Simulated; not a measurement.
# Pb₂Au seen along its three axes

Pb₂Au (space group I4/mcm, No. 140), a = 7.401 Å and c = 5.740 Å. Cell and atoms were relaxed with r²SCAN.

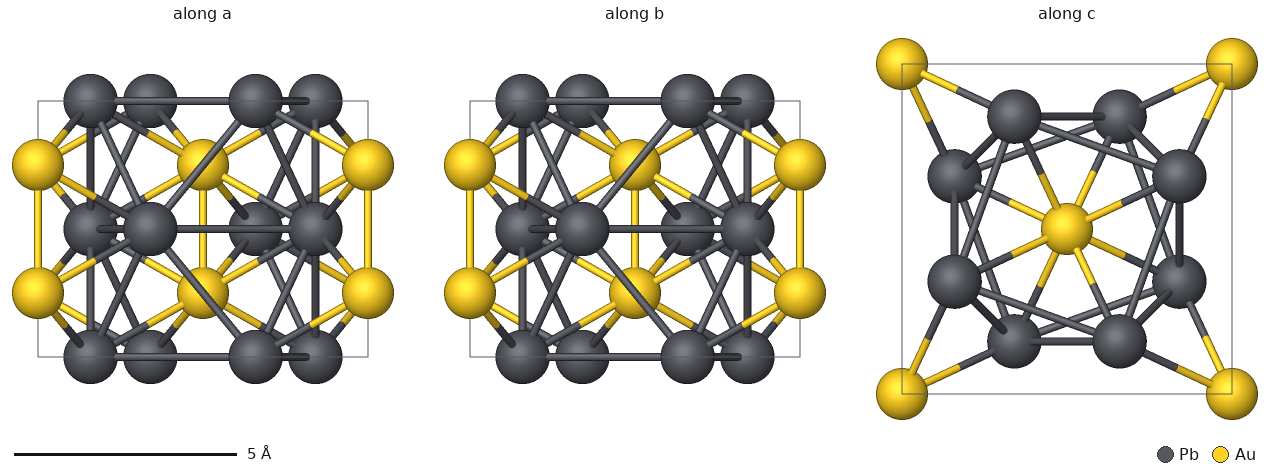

Down c the outline of the cell is a square, 7.40 Å on a side. The other two views show the cell's height c = 5.74 Å.

Atoms that lie behind one another merge in such a view: the 22 balls drawn show at 18 places down a, 18 places down b and 13 places down c.

Run time: 1.9 min on 3 threads of Intel Xeon at 2.30GHz, shared host (cell relaxation, r2SCAN, Pb2Au, 6 atoms, k-mesh 8×8×8, cutoff 500 eV).
